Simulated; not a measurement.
# How BeS expands on heating

BeS, cubic, space group F4̄3m (No. 216), a = 4.876 Å. Computed with PBE phonons from the program in the quasi-harmonic approximation.

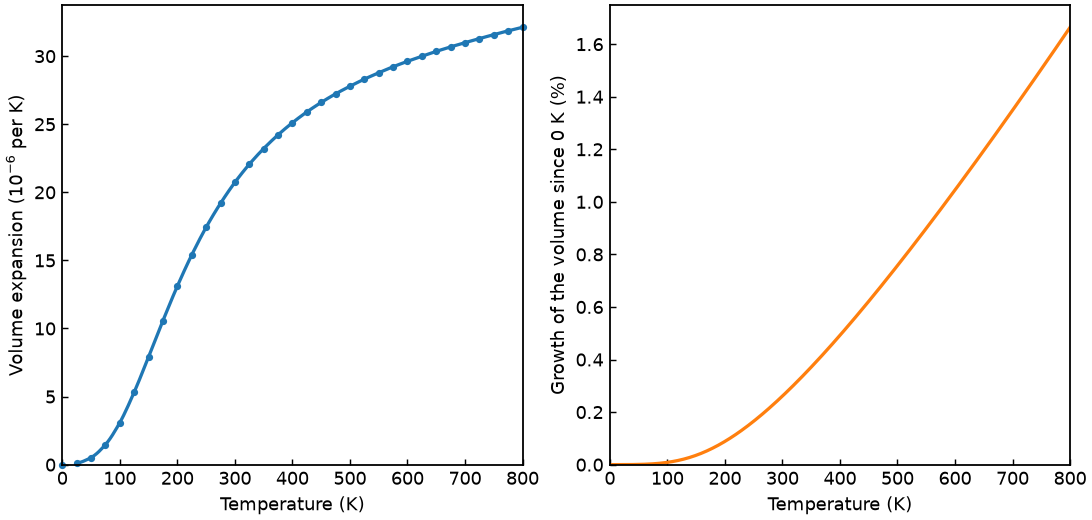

At 300 K the volume grows by 20.7 × 10⁻⁶ per kelvin, which is 6.9 × 10⁻⁶ for a length. From 0 to 800 K the volume grows by 1.66 % in all. The quasi-harmonic approximation behind this lets the phonons depend on the volume and on nothing else, which fails near melting.

Cost of the run (DFPT phonons, PBE, BeS, 2 atoms, k-mesh 8×8×8, cutoff 420 eV, q-mesh 4×4×4): 43 s of wall time on 2 threads of Arm Neoverse V2, shared host.
